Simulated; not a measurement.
# The GaP/InP superlattice along [001]: levels across the interface, part 4 of 4

Aim: core levels and layer-resolved states across the GaP/InP superlattice along [001]. Spin–orbit coupling is left out of the bands throughout.

DFT, LDA, plane-wave PAW, scalar-relativistic; PAW set soft_1.

So far, gap on the k-mesh (eV): step 3 (layer-resolved bands, DOS and potential) 0.982.

### Step 5. An end member: InP

System of this step: InP. Symmetry: I-4m2, No. 119, tetragonal system. The conventional cell has a = 3.927 Å, b = 3.927 Å, c = 6.200 Å, α = 90.00°, β = 90.00°, γ = 90.00°. Nearest to In lie 4 P at 2.50 Å. Nearest to P lie 4 In at 2.50 Å. Farther neighbours are not listed.

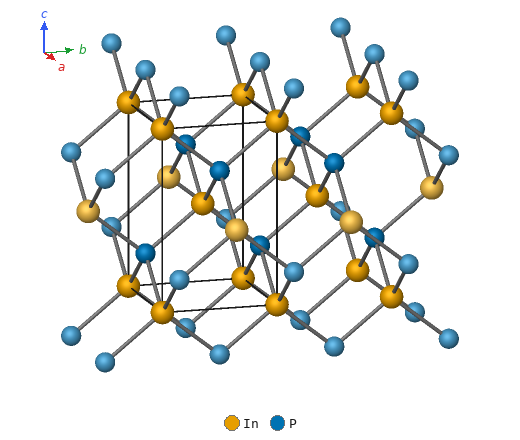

The cell of this step (indium orange, phosphorus blue). 1×2×1 cells are drawn. Some periodic images of atoms are drawn too.

The pure end member fixes one end of the scale.

input.yaml

```yaml
crystal:
  lattice:
    - [3.9266523443, 0.0, 0.0]
    - [0.0, 3.9266523443, 0.0]
    - [0.0, 0.0, 6.1996625]
  atoms:
    - { symbol: In, position: [0.0, 0.0, 0.0] }
    - { symbol: P, position: [0.5, 0.0, 0.25] }
    - { symbol: In, position: [0.5, 0.5, 0.5] }
    - { symbol: P, position: [0.0, 0.5, 0.75] }
kpoints:
  mp_grid: { grid: [8, 8, 6] }
scf:
  occupations: { method: fermi_dirac, width: 0.02 }
  n_extra_bands: 8
hamiltonian:
  xc: lda
  pseudopotentials: { kind: paw, paw: { folder: soft_1 }, xc_functional: pbe }
output:
  forces: true
  stress: true
  write_potential: true
  volumetric_format: []
  dos:
    projected: true
    de: 0.05
    e_range: [-30, 12]
    nscf_kmesh: { grid: [12, 12, 8] }
```

Launch:

```bash
dft run input.yaml --threads 4 --pin off --max-ram 11264MiB --backend cpu --events-out ev --progress --plain --runs-dir out
```

Numbers of over 12 decimals in the logs are rounded to 6 here.

The program printed:

```text
[...]
Crystal: 4 atoms, lattice volume = 95.590 Å³
Basis set: ecut = 420 eV, 1877 PW (Γ)
Bands: 26, of which v1, the nominal top of the filled ones, is band 18 counted from 1 (17 counted from 0)
Symmetry: 16 space group operations
[...]
k-points: 60 of 384 (time reversal used)
[...]
SCF iter   1: F=—  HF=-12367.614998 eV  |F-HF|=—  |Δ(HF+E_count)|=         —  Δρ=3.44e-2  dr2=1.68e0  ethr=3.10e-3  ⟨swp⟩=7.8  Hψ=8926  notcnv=0
[...]
SCF iter   7: F=-12367.060061 eV  HF=-12367.060061 eV  |F-HF|=6.21e-9  |Δ(HF+E_count)|=   1.72e-7  Δρ=3.46e-6  dr2=9.76e-9  ethr=2.78e-10  ⟨swp⟩=17.8  Hψ=12799  notcnv=0
SCF 1 converged in 7 iterations: F = -12367.060061 eV  dr2 = 9.76e-9
[...]
SCF converged after 7 iterations
Free energy (F): -12367.060061 eV
[...]
Internal energy: -12367.060061 eV  (E = F + TS)
E sigma→0 (E₀):  -12367.060061 eV
Entropy (-TS):   -0.000000 eV (-0.000 meV/atom)
Fermi energy:    7.912514 eV
[...]
--- Stress (GPa, compression-positive) ---
        4.262705       0.000000       0.000000
        0.000000       4.262705       0.000000
       -0.000000      -0.000000      -1.656095
  P = ⅓ Tr σ = 2.2898 GPa (22.898 kbar)
--- Band table (eV; the first three rows and the last of 60) ---
  k-point 0: bands = [... 14 lower, 5.3957, 7.0076, 7.6623, 7.6623, 8.1424, 9.4561, 10.2512, 11.4240, ... 4 higher]
  k-point 1: bands = [... 14 lower, 5.4983, 6.1227, 7.4032, 7.4032, 8.9763, 9.5340, 10.3473, 11.3220, ... 4 higher]
  k-point 2: bands = [... 14 lower, 5.7978, 5.7978, 6.8456, 6.8456, 9.7714, 10.0148, 10.5774, 10.7839, ... 4 higher]
  k-point 59: bands = [... 14 lower, 4.2453, 4.2453, 4.2711, 4.2711, 11.1988, 11.1988, 11.2584, 11.2584, ... 4 higher]
```

Run time: 12 s. Hardware: 4 threads of Arm Neoverse V1, shared host; peak memory 0.45 GiB.

Numbers from this step:

```yaml
free_energy: -12367.0601 eV
fermi_energy: 7.913 eV
pressure: 2.290 GPa
gap_on_the_k_mesh: 0.4801 eV
share_of_occupied_states_in_no_projected_shell: 0.0026 of the occupied states in the window
```

The DOS has structure finer than the step of the table below, so its rows give means over 2 eV, whole bins alone (the curve runs from -16.2 to 4.78 eV). Peaks (eV: height): total -14.4: 73.9; P 3p -14.4: 0.859, -5.9: 2.28, -1.9: 2.37, 4.4: 1.08; In 5p -9.7: 0.790, -2.8: 0.906, 2.1: 1.06, 4.4: 2.17; P 3s -14.6: 1.06, -9.7: 1.69, 2.1: 0.477; In 5s -10.1: 0.361, -5.9: 2.01, 2.3: 0.763.

The DOS by E, zero at the valence-band maximum; means over each step; values in states/eV/cell:

```
E (eV)  total    P 3p   In 5p     P 3s    In 5s    In 4d
   -14  10.00  0.0695  0.0232    0.101  0.00554     9.80
   -12  0.316  0.0101  0.0565    0.149   0.0894  0.00915
   -10   1.68  0.0423   0.422    0.922    0.189    0.102
    -8      0       0       0        0        0        0
    -6   1.44   0.669   0.127   0.0835    0.540   0.0106
    -4   1.35   0.762   0.342   0.0831    0.140   0.0151
    -2   2.83    1.98   0.682   0.0458   0.0718   0.0341
     0  0.380   0.309  0.0529  0.00391  0.00486  0.00669
     2   1.95   0.431   0.608    0.289    0.426  0.00729
```

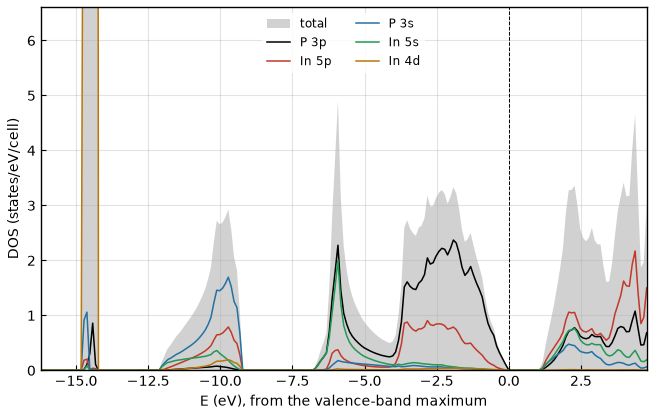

DOS against E. The peaks of deep states run off the scale.

Simulated valence spectra by photon energy, shown to 13 eV, since a deeper line would dwarf them at some energies; the 100 % can be that line's tail at the edge; this run's widths, added to any smearing of the DOS itself: Gaussian 0.6 eV, Lorentzian 0.05 eV plus 0.05 an eV of depth. Table of intensity by binding energy, zero at the valence-band maximum; values in % of the maximum within 13 eV:

```
binding energy (eV)  21.2 eV  100 eV  400 eV  1486.7 eV  9251.7 eV
                  0     6.66    8.22    3.20       2.25       2.61
                  2     98.9    99.6    30.9       19.6       35.6
                  4     29.9    33.4    12.6       10.4       27.9
                  6     40.6    57.6    22.6       21.6       96.5
                  8     2.19    7.59    6.81       6.97       9.86
                 10     23.7    62.7    41.2       45.4       99.8
                 12        -    33.5    38.5       39.4       42.6
```

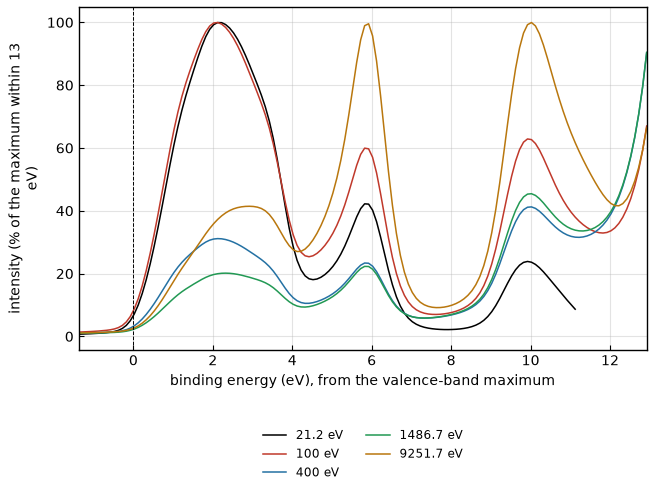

Intensity, plotted against binding energy.

From the valence-band maximum. Planar mean, electrostatic potential against z:

```
z (Å)  planar mean, electrostatic potential (eV)
 0.00                                      -5.50
 0.41                                      -4.38
 0.69                                      -2.90
 1.10                                      -3.29
 1.38                                      -4.39
 1.79                                      -4.20
 2.20                                      -2.51
 2.48                                      -3.25
 2.89                                      -5.20
 3.17                                      -5.46
 3.58                                      -4.02
 3.86                                      -2.63
 4.27                                      -3.64
 4.68                                      -4.58
 4.96                                      -3.95
 5.37                                      -2.49
 5.65                                      -3.64
 6.06                                      -5.37
```

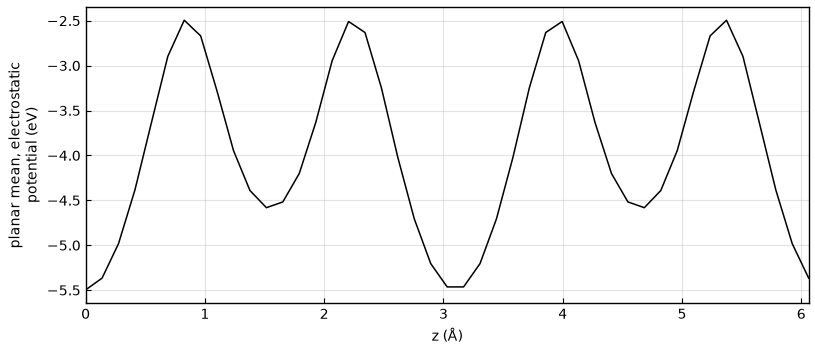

Planar mean, electrostatic potential against z.

The spectra weight each projected shell by its atomic cross section (Dirac–Hartree–Slater) and angular factor, for unpolarised light with the analyser at 60° from the beam. Broadening, on top of any smearing of the DOS itself: a Gaussian of 0.6 eV and a Lorentzian of 0.05 eV plus 0.05 times the binding energy (full widths), Fermi edge at 300 K. Curves are cut 10 eV under the photon energy, above any shell that the free atom's threshold puts out of reach, or at the lower edge of the window: 11.2 eV at 21.2 eV, 16.2 eV at 100 eV, 16.2 eV at 400 eV, 16.2 eV at 1486.7 eV and 16.2 eV at 9251.7 eV. Dipole terms alone, which is rough above 3 keV; no background, satellites or final-state effects.

How the area divides among the shells (%):

```
shell  21.2 eV  100 eV  400 eV  1486.7 eV  9251.7 eV
In 5s      0.3     1.5     0.9        1.6       13.9
In 5p     27.8     0.6     0.6        1.3        5.2
In 4d      0.0    70.4    90.9       92.1       70.5
 P 3s      4.1     7.2     2.9        3.2        9.4
 P 3p     67.8    20.3     4.7        1.8        0.9
```

### Step 6. Summary of results

No offset is given: the bulk runs kept a spacing along [001] that differs by 1.8 % from that of the relaxed layers, so they aren't the layers' strain state. A full set of core levels wasn't obtained in this session. At 21.2 eV the valence spectrum has its highest listed peaks within 10.8 eV at 2.4 eV (P 3p) and 5.9 eV (P 3p). At 1486.7 eV the valence spectrum has its highest listed peak within 13 eV at 10.2 eV (mixed, P 3s leading), and the deeper In 4d line at 14.4 eV is higher still (without the spin–orbit splitting that a measurement shows). The shell named is the one with most of the intensity, cross sections included, not always the one with most states there. In the main run, from 1486.7 eV towards hard X-rays the P 3s share grows by 13 points, as its cross section falls more slowly with photon energy than those of the shells it gains on. Semilocal functionals put filled localised shells such as Ga 3d too near the top of the filled states. Spin–orbit coupling is left out, which matters for the heavy atoms here.

[Logs are printed without paths, hosts, clocks, repeated set-up lines and the standing remarks that a program may print on its own settings, such as how far it seeks lower states.]

[Hosts, paths, dates, database ids (printed as entryN), source tags and the programs' standing remarks are cut or masked in the printed files.]

[Maps of the electrostatic potential energy from the program leave out the sawtooth potential of an applied field or a dipole correction, so their vacuum need not be flat; work functions include it.]
